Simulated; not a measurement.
# SnPt₃: what Al Kα photoemission sees of the valence band

SnPt₃ (space group Pm3̄m, No. 221), a = 4.000 Å. Computed with LDA (a plane-wave cutoff of 420 eV and 8 × 8 × 8 k-points); the density of states was taken on 12 × 12 × 12 k-points. Each shell's density of states is weighted with its atomic cross section and its angular factor (linearly polarised light, analyser at 30°) and broadened (Gaussian of 0.45 eV, Lorentzian of 0.1 eV growing by 0.08 eV per eV of depth).

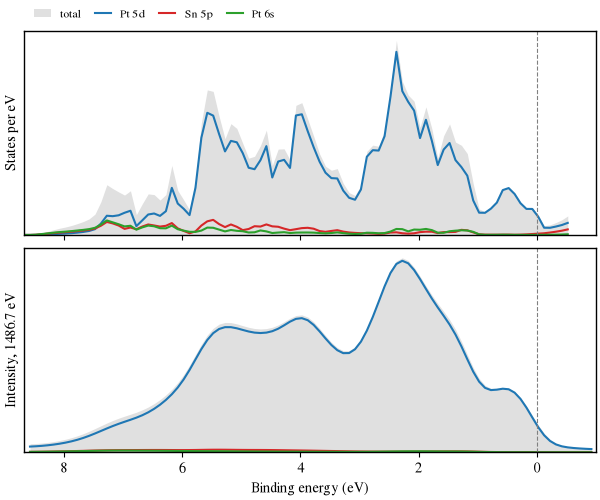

Of the filled states in the plot 84 % are Pt 5d, but they give 97 % of the intensity that these states yield at 1486.7 eV, since their cross section per electron is the larger one. In the plot the spectrum peaks at 2.3 eV (Pt 5d, 99 %), 4.0 eV (Pt 5d, 98 %) and 5.3 eV (Pt 5d, 96 %). Another strong line lies outside the plot: Sn 4d at 21.9 eV. Measured levels of such inner shells lie deeper. Spin–orbit coupling, left out here, splits the Sn 4d line. Deeper filled states (mostly Sn 5s, near 10.4 eV) aren't shown.

The levels are Kohn–Sham ones, so measured peaks can lie elsewhere, and satellites and background are missing. Spin–orbit coupling is left out; with Pt and Sn it would split and shift some states.

Measured cost: 13 s on 4 threads of Intel Xeon Platinum 8259CL at 2.50GHz (Skylake/Cascade Lake), shared host (SCF, states at listed k-points, bands and DOS, LDA, SnPt3, 4 atoms, k-mesh 8×8×8, cutoff 420 eV, dense mesh 12×12×12).
